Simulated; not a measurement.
**WClF5: a short trajectory**

What does WClF5 do in its first 10 fs with a Nosé-Hoover thermostat, with the temperature set to 300 K?

Method: r2SCAN/def2-SVP; program: unnamed code, Gaussian basis.

### 1 The relaxed structure

The geometry comes from an earlier relaxation with PBE0-D4 in a triple-zeta def2 set; it is a stationary point, not always the lowest conformer. W takes the def2 core potential; no spin-orbit term is included.

SMILES `[F][W]([F])([F])([F])([F])[Cl]`, 7 atoms, charge 0, spin multiplicity 1.

Atoms are counted from 1 here; the program's logs count them from 0.

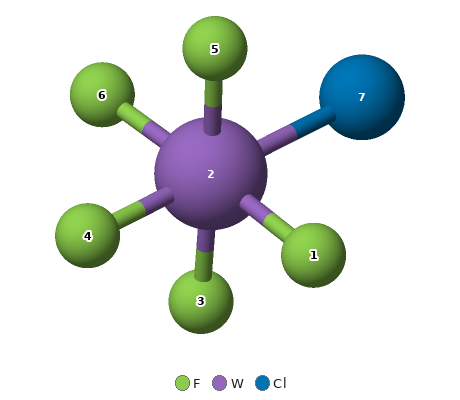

The structure; fluorine green, tungsten purple, chlorine blue; atoms are numbered from 1 in the order of the file.

### 2 The run

The input, in.yaml:

```yaml
crystal:
  periodic: [false, false, false]
  atoms:
    - {symbol: F, position_ang: [-1.045332, 0.750620, -1.304944]}
    - {symbol: W, position_ang: [0.033462, 0.013648, -0.015026]}
    - {symbol: F, position_ang: [0.744822, -1.128916, -1.263756]}
    - {symbol: F, position_ang: [1.332933, 1.241752, -0.462071]}
    - {symbol: F, position_ang: [-0.617050, 1.213360, 1.213112]}
    - {symbol: F, position_ang: [1.173020, -0.665673, 1.254118]}
    - {symbol: Cl, position_ang: [-1.560654, -1.492791, 0.532868]}
basis:
  gaussian: {orbitals: def2-SVP}
hamiltonian: {xc: {name: r2SCAN}}
md: {timestep: 0.5 fs, n_steps: 20, ensemble: nvt_nose_hoover, temperature: 300, initial_velocities: maxwell_boltzmann, seed: 765}
```

The run is started by

```bash
> dft run in.yaml --threads 4 --pin off --events-out ev --progress --plain --max-ram 11315MiB
```

The program printed, shortened:

```text
Functional definition: r2SCAN
  name "r2SCAN"
  cite "Furness, Kaplan, Ning, Perdew & Sun, J. Phys. Chem. Lett. 11, 8208 (2020) doi:10.1021/acs.jpclett.0c02405"
  cite "Furness, Kaplan, Ning, Perdew & Sun, J. Phys. Chem. Lett. 11, 9248 (2020) doi:10.1021/acs.jpclett.0c03077"
  parent r2scan
[...]
1242 factors; their error is unknown
[...]
mean field -27920.69657881 eV, -1026.0666739434 hartree, gradient 2.7e-5 eV, S^2 0.000000; 0 other end points of the search recorded, 0 dependent functions left out
[...]
reference -27920.69660488 eV, -1026.0666749014 hartree; 38, 38 occupied and 82, 82 virtual orbitals, 1242 factors
md step     0: t =     0.00 fs  T =   300.0 K  F+E_penalty+E_count = -27920.69657881 eV  E_kin = 0.193890 eV  conserved = -27920.50268881 eV  (31 SCF iters)
[...]
md step     5: t =     2.50 fs  T =   279.7 K  F+E_penalty+E_count = -27920.68347472 eV  E_kin = 0.180797 eV  conserved = -27920.50267954 eV  (33 SCF iters)
[...]
md step    10: t =     5.00 fs  T =   244.6 K  F+E_penalty+E_count = -27920.66070487 eV  E_kin = 0.158065 eV  conserved = -27920.50265841 eV  (32 SCF iters)
[...]
md step    15: t =     7.50 fs  T =   207.0 K  F+E_penalty+E_count = -27920.63636004 eV  E_kin = 0.133789 eV  conserved = -27920.50263718 eV  (34 SCF iters)
[...]
md step    19: t =     9.50 fs  T =   183.7 K  F+E_penalty+E_count = -27920.62120644 eV  E_kin = 0.118711 eV  conserved = -27920.50262905 eV  (36 SCF iters)
[...]
md step    20: t =    10.00 fs  T =   179.3 K  F+E_penalty+E_count = -27920.61836102 eV  E_kin = 0.115887 eV  conserved = -27920.50262861 eV  (35 SCF iters)
Total energy: -27920.61838718 eV, -1026.0638004540 hartree
Atom 0 at    -1.086713     0.762189    -1.289507 Å, force     0.191000     0.077651    -0.050966 eV/Å
Atom 1 at     0.031229     0.013864    -0.013437 Å, force    -0.128862    -1.420033     0.012767 eV/Å
Atom 2 at     0.735807    -1.161223    -1.291663 Å, force    -0.147204     0.427644     0.386435 eV/Å
Atom 3 at     1.331681     1.189107    -0.434361 Å, force     1.378458     1.384470    -0.717253 eV/Å
Atom 4 at    -0.611017     1.232726     1.205332 Å, force    -0.212511     0.244329     0.314884 eV/Å
Atom 5 at     1.213736    -0.622977     1.289978 Å, force    -0.465904    -0.031679    -0.336044 eV/Å
Atom 6 at    -1.546450    -1.487846     0.501414 Å, force    -0.614978    -0.682382     0.390177 eV/Å
Dipole moment:    -0.123526    -0.059876     0.032076 e Å
```

Run time: 27 s. Hardware: 4 threads of AMD EPYC 9R45, shared host.

### 3 The trajectory

Step by step, with energies from the first frame:

| time (fs) | T (K) | potential (meV) | conserved (meV) | W2–F4 (Å) |
| --- | --- | --- | --- | --- |
| 0.0 | 300 | 0.0 | 0.00 | 1.843 |
| 0.5 | 298 | 1.6 | 0.00 | 1.839 |
| 1.0 | 294 | 3.7 | 0.00 | 1.836 |
| 1.5 | 290 | 6.4 | 0.00 | 1.832 |
| 2.0 | 285 | 9.5 | 0.01 | 1.829 |
| 2.5 | 280 | 13.1 | 0.01 | 1.825 |
| 3.0 | 274 | 17.1 | 0.01 | 1.822 |
| 3.5 | 267 | 21.4 | 0.02 | 1.819 |
| 4.0 | 260 | 26.1 | 0.02 | 1.817 |
| 4.5 | 252 | 30.9 | 0.03 | 1.814 |
| 5.0 | 245 | 35.9 | 0.03 | 1.812 |
| 5.5 | 237 | 40.9 | 0.04 | 1.810 |
| 6.0 | 229 | 45.9 | 0.04 | 1.808 |
| 6.5 | 221 | 50.9 | 0.04 | 1.806 |
| 7.0 | 214 | 55.6 | 0.05 | 1.805 |
| 7.5 | 207 | 60.2 | 0.05 | 1.804 |
| 8.0 | 200 | 64.5 | 0.06 | 1.803 |
| 8.5 | 194 | 68.5 | 0.06 | 1.802 |
| 9.0 | 189 | 72.1 | 0.06 | 1.802 |
| 9.5 | 184 | 75.4 | 0.06 | 1.802 |
| 10.0 | 179 | 78.2 | 0.06 | 1.803 |

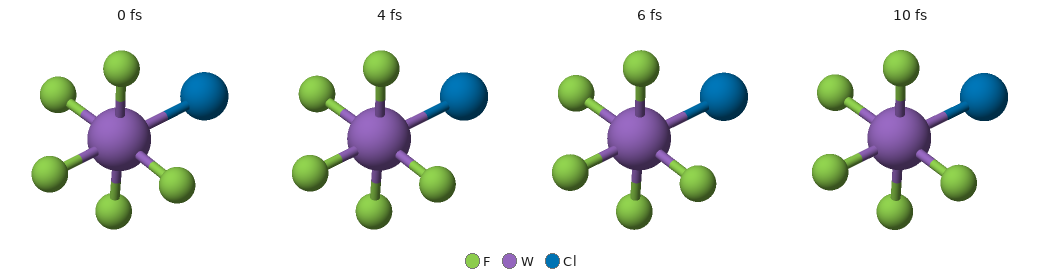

Four frames; sticks are those of the first frame.

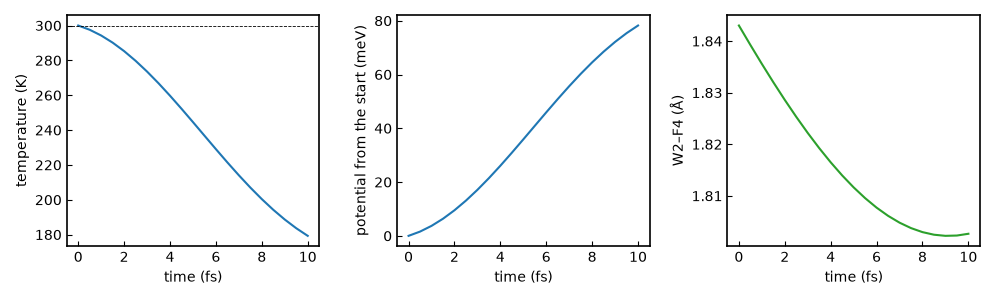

Temperature (the set value dashed), potential energy and the bond that swings most.

Positions (Å) and forces (eV/Å) at 10.0 fs:

```xyz
7

F    -1.087    0.762   -1.290    0.191    0.078   -0.051
W     0.031    0.014   -0.013   -0.129   -1.420    0.013
F     0.736   -1.161   -1.292   -0.147    0.428    0.386
F     1.332    1.189   -0.434    1.378    1.384   -0.717
F    -0.611    1.233    1.205   -0.213    0.244    0.315
F     1.214   -0.623    1.290   -0.466   -0.032   -0.336
Cl   -1.546   -1.488    0.501   -0.615   -0.682    0.390
```

### 4 What came out

| quantity | value |
| --- | --- |
| length | 20 steps of 0.5 fs |
| temperature, first and last frame | 300, 179 K |
| temperature, second half | mean 209 K, from 179 to 245 K |
| swing of the potential | 78 meV |
| largest change of the conserved energy | 0.06 meV |
| range of W2–F4 | 1.802 to 1.843 Å |

The temperature starts at 300 K and ranges from 179 to 300 K; in so small a system it swings widely. The conserved energy moves by 0.06 meV, 0.1 % of the potential's swing, so the step is short enough for this stretch. W2–F4 swings most, by 0.04 Å; no bond breaks. A run of 10 fs gives no averages.
